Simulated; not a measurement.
Single-point calculation of Al$_{2}$Ga$_{2}$As$_{4}$CO (part 1 of 2)

- system: Al$_{2}$Ga$_{2}$As$_{4}$CO (slab, 10 atoms in the cell)
- method: DFT PBE+D3(BJ), scalar-relativistic, plane waves, PAW, PAW set soft_1, no spin polarisation

The structure derives from a Materials Project entry. Figures and captions count atoms from 1; the log counts them from 0 in places.

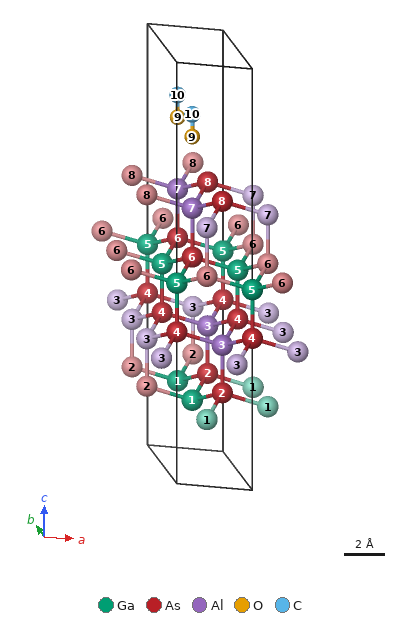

*The input geometry (ball-and-stick view of the 1 × 2 repeat of the cell, with the vacuum cut short, seen slightly off an axis; neighbours outside the cell are drawn fainter; atoms are numbered from 1 in the order of the input). An atom can appear more than once, as a periodic image.*

## Input file
```yaml
crystal:
  lattice:
    - [4.0106007641, 0.0, 0.0]
    - [-2.0053003821, 3.4732821462, 0.0]
    - [0.0, 0.0, 29.669743956]
  atoms:
    - { symbol: Ga, position: [0.3333333333, 0.6666666667, 0.1348174762] }
    - { symbol: As, position: [0.6666666667, 0.3333333333, 0.162721339] }
    - { symbol: Al, position: [0.6666666667, 0.3333333333, 0.245418319] }
    - { symbol: As, position: [0.0, 0.0, 0.2725183859] }
    - { symbol: Ga, position: [0.0, 0.0, 0.3573576615] }
    - { symbol: As, position: [0.3333333333, 0.6666666667, 0.384049748] }
    - { symbol: Al, position: [0.3333333333, 0.6666666667, 0.4690105221] }
    - { symbol: As, position: [0.6666666667, 0.3333333333, 0.4961196827] }
    - { symbol: O, position: [1.3333333333, 0.6666666667, 0.5938623529] }
    - { symbol: C, position: [1.3333333333, 0.6666666667, 0.6326223773] }
basis:
  ecutwfc: 420
kpoints:
  mp_grid: { grid: [9, 9, 1] }
hamiltonian:
  xc: pbe
  pseudopotentials: { kind: paw, paw: { folder: soft_1 } }
  dispersion: d3bj
scf:
  occupations: { method: gaussian, width: 0.05 }
output:
  forces: true
  eigenvalues: true
  write_density: true
  write_potential: true
  elf: true
  volumetric_format: npy
efield:
  axis: 3
  dipole_correction: true
  ramp_width: 0.04
```

Hardware: 1 thread of Arm Neoverse N1, 98 GiB of memory available, shared host.

Launch command:
```bash
dft run input.yaml --threads 1 --pin off --max-ram 3072MiB --backend cpu --events-out ev --progress --plain --runs-dir out
```

## Output
```
Engine: dft, aarch64-unknown-linux-gnu
Pseudopotentials: kind: paw
Pseudopotential: Ga, paw, valence charge 13, recommended cutoff 420 eV (normal), [file]
Pseudopotential: As, paw, valence charge 15, recommended cutoff 420 eV (normal), [file]
Pseudopotential: Al, paw, valence charge 3, recommended cutoff 420 eV (normal), [file]
Pseudopotential: O, paw, valence charge 6, recommended cutoff 420 eV (normal), [file]
Pseudopotential: C, paw, valence charge 4, recommended cutoff 420 eV (normal), [file]
Functional definition: PBE
  parameter kappa = 0.804
  parameter beta = 0.06672455060314922
  exchange = pbe_x(kappa = kappa, mu = beta*pi^2/3)
  correlation = pbe_c(beta = beta)
Crystal: 10 atoms, lattice volume = 413.298 Å³
Basis set: ecut = 420 eV, 8115 PW (Γ), exchange–correlation on 54×54×400 points (8 copies of the dense FFT grid, shifted against one another)
Bands: 62, of which v1, the nominal top of the filled ones, is band 51 counted from 1 (50 counted from 0)
Symmetry: 6 space group operations
Space group: P3m1 (ITA 156), of the structure as read, at distance tolerance 7.4e-5 Å
k-points: 12 of 81 (time reversal used)
Non-local potential: Ga, projectors of the file, l = 0: 2, l = 1: 2, l = 2: 3, l = 3: 1
Non-local potential: As, projectors of the file, l = 0: 2, l = 1: 2, l = 2: 3, l = 3: 1
Non-local potential: Al, projectors of the file, l = 0: 2, l = 1: 2, l = 2: 1
Non-local potential: O, projectors of the file, l = 0: 2, l = 1: 2, l = 2: 1
Non-local potential: C, projectors of the file, l = 0: 2, l = 1: 2, l = 2: 1
PAW form: soft (Blöchl's): semilocal exchange-correlation on the pseudo side does not see the compensation charge
PAW one-centre angular grid: Ga, 590 points (default); XC on 64 Gauss nodes
PAW one-centre angular grid: As, 590 points (default); XC on 64 Gauss nodes
PAW one-centre angular grid: Al, 110 points (default); XC on 64 Gauss nodes
PAW one-centre angular grid: O, 110 points (default); XC on 64 Gauss nodes
PAW one-centre angular grid: C, 110 points (default); XC on 64 Gauss nodes
Initial wavefunctions: pseudopotential atomic-orbital guess
Functional: x = pbe(κ = 0.804, μ = 0.2195149727645171), c = pbe(β = 0.06672455060314922)
SCF iter   1: F=—  HF=-28888.097808 eV  |F-HF|=—  |Δ(HF+E_count)|=         —  Δρ=3.96e-2  dr2=2.18e1  ethr=3.10e-3  p=0.000 e·Å  D=2.96e-8 V/Å  ΔV_dip=-0.00 eV  dr2_dipole=1.03e1  V_vac-E_F(+/−)=6.10/6.10 eV  ⟨swp⟩=7.0  Hψ=3111  notcnv=0  defer=4
efield: sawtooth ramp at fractional position 0.8637 (placed from the atoms, in the widest stretch of the axis that holds none; the zero of the levels goes with the place), width 0.0400; the density the first Hamiltonian is built on has a dipole p = 0.000 e·Å; the dipole correction subtracts the counter field D = 2.96e-8 V/Å, which shifts the + side's vacuum level by -0.00 eV against the − side's; the planar-averaged density in the ramp window peaks in size at 3.2e-6 e/Å³
preconditioner: auto → Resta (q_TF=auto, 2.161 Å⁻¹)  ε∞=2.5  [insulator: Δε(μ)=1.272 eV  Ē_g=11.525 eV  σ=0.050 eV  W_gap=1.00  n_scr=86 (ndim 8)  ℏωp=14.1 eV  f_vac=0.436  D(μ)=0.00/eV (n_scr^D=0)  ε∞_Penn≈2.5  vacuum switching on, ρ_ref=9.6e-3 e/Å³]
SCF iter   2: F=—  HF=-28978.335276 eV  |F-HF|=—  |Δ(HF+E_count)|=    9.02e1  Δρ=1.57e-1  dr2=6.29e3  ethr=3.10e-3  p=-1.422 e·Å  D=-6.23e-1 V/Å  ΔV_dip=18.47 eV  dr2_dipole=7.25e3  V_vac-E_F(+/−)=13.80/-4.67 eV  ⟨swp⟩=19.9  Hψ=6252  notcnv=0  defer=51  recentre
preconditioner: auto → LDOS  [insulator: Δε(μ)=0.090 eV  Ē_g=9.693 eV  σ=0.050 eV  W_gap=0.74  n_scr=86 (ndim 8)  ℏωp=12.9 eV  f_vac=0.442  D(μ)=4.08/eV (n_scr^D=12)  ε∞_Penn≈2.8  β→1.0]
SCF iter   3: F=—  HF=-28887.908909 eV  |F-HF|=—  |Δ(HF+E_count)|=    9.04e1  Δρ=3.74e-2  dr2=2.07e1  ethr=3.10e-3  p=0.025 e·Å  D=1.08e-2 V/Å  ΔV_dip=-0.32 eV  dr2_dipole=1.05e1  V_vac-E_F(+/−)=5.75/6.08 eV  ⟨swp⟩=7.8  Hψ=2999  notcnv=0  defer=50
SCF iter   4: F=—  HF=-28887.349830 eV  |F-HF|=—  |Δ(HF+E_count)|=   5.59e-1  Δρ=3.56e-2  dr2=1.74e1  ethr=3.10e-3  p=-0.015 e·Å  D=-6.52e-3 V/Å  ΔV_dip=0.19 eV  dr2_dipole=8.61e0  V_vac-E_F(+/−)=6.05/5.86 eV  ⟨swp⟩=3.3  Hψ=921  notcnv=0  defer=54
SCF iter   5: F=—  HF=-28886.287588 eV  |F-HF|=—  |Δ(HF+E_count)|=    1.06e0  Δρ=2.59e-2  dr2=3.25e0  ethr=3.10e-3  p=-0.056 e·Å  D=-2.45e-2 V/Å  ΔV_dip=0.73 eV  dr2_dipole=7.46e-1  V_vac-E_F(+/−)=5.83/5.12 eV  ⟨swp⟩=5.1  Hψ=1016  notcnv=0  defer=55
SCF iter   6: F=—  HF=-28888.886394 eV  |F-HF|=—  |Δ(HF+E_count)|=    2.60e0  Δρ=2.71e-2  dr2=1.30e2  ethr=3.10e-3  p=-0.246 e·Å  D=-1.08e-1 V/Å  ΔV_dip=3.19 eV  dr2_dipole=8.30e1  V_vac-E_F(+/−)=5.86/2.70 eV  ⟨swp⟩=6.5  Hψ=1979  notcnv=0  defer=41  recentre
SCF iter   7: F=—  HF=-28888.911949 eV  |F-HF|=—  |Δ(HF+E_count)|=   2.56e-2  Δρ=2.74e-2  dr2=1.30e2  ethr=3.10e-3  p=-0.259 e·Å  D=-1.13e-1 V/Å  ΔV_dip=3.37 eV  dr2_dipole=8.36e1  V_vac-E_F(+/−)=6.28/2.94 eV  ⟨swp⟩=1.7  Hψ=874  notcnv=0  defer=39
SCF iter   8: F=—  HF=-28886.235673 eV  |F-HF|=—  |Δ(HF+E_count)|=    2.68e0  Δρ=2.90e-2  dr2=4.27e1  ethr=3.10e-3  p=-0.608 e·Å  D=-2.66e-1 V/Å  ΔV_dip=7.90 eV  dr2_dipole=4.52e1  V_vac-E_F(+/−)=9.84/1.98 eV  ⟨swp⟩=6.5  Hψ=1780  notcnv=0  defer=51
SCF iter   9: F=—  HF=-28886.740511 eV  |F-HF|=—  |Δ(HF+E_count)|=   5.05e-1  Δρ=2.05e-2  dr2=5.63e1  ethr=3.10e-3  p=-0.370 e·Å  D=-1.62e-1 V/Å  ΔV_dip=4.81 eV  dr2_dipole=3.80e1  V_vac-E_F(+/−)=6.43/1.66 eV  ⟨swp⟩=4.8  Hψ=1247  notcnv=0  defer=47
SCF iter  10: F=—  HF=-28887.709834 eV  |F-HF|=—  |Δ(HF+E_count)|=   9.69e-1  Δρ=2.20e-2  dr2=8.56e1  ethr=3.10e-3  p=-0.239 e·Å  D=-1.05e-1 V/Å  ΔV_dip=3.11 eV  dr2_dipole=5.40e1  V_vac-E_F(+/−)=4.96/1.89 eV  ⟨swp⟩=4.3  Hψ=1040  notcnv=0  defer=34
SCF iter  11: F=—  HF=-28886.768026 eV  |F-HF|=—  |Δ(HF+E_count)|=   9.42e-1  Δρ=2.99e-2  dr2=5.39e1  ethr=3.10e-3  p=0.075 e·Å  D=3.30e-2 V/Å  ΔV_dip=-0.98 eV  dr2_dipole=3.91e1  V_vac-E_F(+/−)=2.84/3.86 eV  ⟨swp⟩=6.4  Hψ=1407  notcnv=0  defer=52
SCF iter  12: F=—  HF=-28885.801793 eV  |F-HF|=—  |Δ(HF+E_count)|=   9.66e-1  Δρ=9.92e-3  dr2=4.98e0  ethr=3.10e-3  p=-0.166 e·Å  D=-7.28e-2 V/Å  ΔV_dip=2.16 eV  dr2_dipole=3.59e0  V_vac-E_F(+/−)=5.38/3.25 eV  ⟨swp⟩=4.2  Hψ=1203  notcnv=0  defer=51
SCF iter  13: F=—  HF=-28885.700503 eV  |F-HF|=—  |Δ(HF+E_count)|=   1.01e-1  Δρ=5.05e-3  dr2=1.57e0  ethr=3.10e-3  p=-0.161 e·Å  D=-7.05e-2 V/Å  ΔV_dip=2.09 eV  dr2_dipole=7.52e-1  V_vac-E_F(+/−)=5.42/3.35 eV  ⟨swp⟩=2.4  Hψ=898  notcnv=0  defer=46
SCF iter  14: F=—  HF=-28885.728577 eV  |F-HF|=—  |Δ(HF+E_count)|=   2.81e-2  Δρ=6.38e-3  dr2=3.70e0  ethr=1.54e-3  p=-0.122 e·Å  D=-5.35e-2 V/Å  ΔV_dip=1.59 eV  dr2_dipole=2.91e0  V_vac-E_F(+/−)=5.22/3.64 eV  ⟨swp⟩=3.2  Hψ=752  notcnv=0  defer=47  recentre
SCF iter  15: F=—  HF=-28885.671005 eV  |F-HF|=—  |Δ(HF+E_count)|=   5.76e-2  Δρ=2.07e-3  dr2=4.43e-2  ethr=1.54e-3  p=-0.136 e·Å  D=-5.96e-2 V/Å  ΔV_dip=1.77 eV  dr2_dipole=3.12e-2  V_vac-E_F(+/−)=5.44/3.67 eV  ⟨swp⟩=2.8  Hψ=923  notcnv=0  defer=44
SCF iter  16: F=—  HF=-28885.665446 eV  |F-HF|=—  |Δ(HF+E_count)|=   5.56e-3  Δρ=1.26e-3  dr2=1.71e-1  ethr=4.34e-5  p=-0.139 e·Å  D=-6.08e-2 V/Å  ΔV_dip=1.80 eV  dr2_dipole=4.98e-2  V_vac-E_F(+/−)=5.50/3.69 eV  ⟨swp⟩=3.0  Hψ=1168  notcnv=0  defer=47
SCF iter  17: F=—  HF=-28885.661865 eV  |F-HF|=—  |Δ(HF+E_count)|=   3.58e-3  Δρ=1.06e-3  dr2=1.58e-1  ethr=4.34e-5  p=-0.145 e·Å  D=-6.35e-2 V/Å  ΔV_dip=1.88 eV  dr2_dipole=1.52e-1  V_vac-E_F(+/−)=5.60/3.71 eV  ⟨swp⟩=1.5  Hψ=702  notcnv=0  defer=47
SCF iter  18: F=—  HF=-28885.659647 eV  |F-HF|=—  |Δ(HF+E_count)|=   2.22e-3  Δρ=5.51e-4  dr2=1.35e-2  ethr=4.34e-5  p=-0.153 e·Å  D=-6.70e-2 V/Å  ΔV_dip=1.99 eV  dr2_dipole=2.12e-4  V_vac-E_F(+/−)=5.67/3.68 eV  ⟨swp⟩=2.2  Hψ=919  notcnv=0  defer=45
SCF iter  19: F=—  HF=-28885.657887 eV  |F-HF|=—  |Δ(HF+E_count)|=   1.76e-3  Δρ=5.41e-4  dr2=2.12e-2  ethr=1.32e-5  p=-0.162 e·Å  D=-7.09e-2 V/Å  ΔV_dip=2.11 eV  dr2_dipole=2.49e-3  V_vac-E_F(+/−)=5.77/3.66 eV  ⟨swp⟩=1.6  Hψ=748  notcnv=0  defer=47
SCF iter  20: F=—  HF=-28885.654837 eV  |F-HF|=—  |Δ(HF+E_count)|=   3.05e-3  Δρ=1.48e-4  dr2=1.19e-3  ethr=1.32e-5  p=-0.185 e·Å  D=-8.11e-2 V/Å  ΔV_dip=2.40 eV  dr2_dipole=1.16e-3  V_vac-E_F(+/−)=6.04/3.63 eV  ⟨swp⟩=2.2  Hψ=899  notcnv=0  defer=47
SCF iter  21: F=—  HF=-28885.654599 eV  |F-HF|=—  |Δ(HF+E_count)|=   2.39e-4  Δρ=8.14e-5  dr2=2.17e-4  ethr=1.17e-6  p=-0.191 e·Å  D=-8.35e-2 V/Å  ΔV_dip=2.48 eV  dr2_dipole=7.95e-5  V_vac-E_F(+/−)=6.11/3.63 eV  ⟨swp⟩=3.2  Hψ=1131  notcnv=0  defer=43
SCF iter  22: F=—  HF=-28885.654573 eV  |F-HF|=—  |Δ(HF+E_count)|=   2.63e-5  Δρ=1.19e-4  dr2=1.88e-4  ethr=2.13e-7  p=-0.193 e·Å  D=-8.45e-2 V/Å  ΔV_dip=2.51 eV  dr2_dipole=6.97e-5  V_vac-E_F(+/−)=6.14/3.64 eV  ⟨swp⟩=2.2  Hψ=1063  notcnv=0  defer=39
SCF iter  23: F=—  HF=-28885.654552 eV  |F-HF|=—  |Δ(HF+E_count)|=   2.01e-5  Δρ=5.89e-5  dr2=6.97e-5  ethr=1.84e-7  p=-0.193 e·Å  D=-8.44e-2 V/Å  ΔV_dip=2.50 eV  dr2_dipole=8.24e-6  V_vac-E_F(+/−)=6.14/3.64 eV  ⟨swp⟩=2.0  Hψ=983  notcnv=0  defer=39
SCF iter  24: F=—  HF=-28885.654414 eV  |F-HF|=—  |Δ(HF+E_count)|=   1.38e-4  Δρ=2.78e-5  dr2=2.37e-5  ethr=6.84e-8  p=-0.193 e·Å  D=-8.45e-2 V/Å  ΔV_dip=2.51 eV  dr2_dipole=3.35e-7  V_vac-E_F(+/−)=6.15/3.64 eV  ⟨swp⟩=1.8  Hψ=759  notcnv=0  defer=39
SCF iter  25: F=—  HF=-28885.654412 eV  |F-HF|=—  |Δ(HF+E_count)|=   1.98e-6  Δρ=1.65e-5  dr2=9.70e-6  ethr=2.33e-8  p=-0.193 e·Å  D=-8.44e-2 V/Å  ΔV_dip=2.51 eV  dr2_dipole=9.23e-7  V_vac-E_F(+/−)=6.15/3.65 eV  ⟨swp⟩=2.0  Hψ=1063  notcnv=0  defer=39
SCF iter  26: F=—  HF=-28885.654412 eV  |F-HF|=—  |Δ(HF+E_count)|=   3.60e-7  Δρ=1.05e-5  dr2=6.90e-6  ethr=9.51e-9  p=-0.193 e·Å  D=-8.45e-2 V/Å  ΔV_dip=2.51 eV  dr2_dipole=1.64e-6  V_vac-E_F(+/−)=6.15/3.65 eV  ⟨swp⟩=2.0  Hψ=790  notcnv=0  defer=39
SCF iter  27: F=—  HF=-28885.654411 eV  |F-HF|=—  |Δ(HF+E_count)|=   3.32e-7  Δρ=7.85e-6  dr2=2.24e-6  ethr=6.77e-9  p=-0.193 e·Å  D=-8.45e-2 V/Å  ΔV_dip=2.51 eV  dr2_dipole=6.94e-7  V_vac-E_F(+/−)=6.15/3.65 eV  ⟨swp⟩=1.4  Hψ=709  notcnv=0  defer=39
SCF iter  28: F=—  HF=-28885.654411 eV  |F-HF|=—  |Δ(HF+E_count)|=   3.10e-8  Δρ=3.92e-6  dr2=3.64e-7  ethr=2.19e-9  p=-0.193 e·Å  D=-8.45e-2 V/Å  ΔV_dip=2.51 eV  dr2_dipole=2.29e-8  V_vac-E_F(+/−)=6.15/3.65 eV  ⟨swp⟩=1.3  Hψ=711  notcnv=0  defer=39
SCF iter  29: F=—  HF=-28885.654411 eV  |F-HF|=—  |Δ(HF+E_count)|=   3.48e-8  Δρ=2.36e-6  dr2=1.85e-7  ethr=3.57e-10  p=-0.193 e·Å  D=-8.45e-2 V/Å  ΔV_dip=2.51 eV  dr2_dipole=1.30e-7  V_vac-E_F(+/−)=6.15/3.65 eV  ⟨swp⟩=2.0  Hψ=895  notcnv=0  defer=39
SCF iter  30: F=-28885.654411 eV  HF=-28885.654411 eV  |F-HF|=6.96e-8  |Δ(HF+E_count)|=   1.07e-8  Δρ=1.77e-6  dr2=5.21e-8  ethr=9.80e-11  p=-0.193 e·Å  D=-8.45e-2 V/Å  ΔV_dip=2.51 eV  dr2_dipole=1.94e-8  V_vac-E_F(+/−)=6.15/3.65 eV  ⟨swp⟩=22.1  Hψ=6151  notcnv=0
SCF 1 converged in 30 iterations: F = -28885.654411 eV  dr2 = 5.21e-8
  greatest PAW one-centre occupation: 0.999 electrons in one spin orbital (limit 2), on the As atom at site 7 (counted from 0), in its partial waves of l = 2
```

The PBE+D3(BJ) single point behind this (10 atoms in its input) took 3 min of wall time on one thread of Arm Neoverse N1. The machine was shared, so the time is rough. The program was a development build.
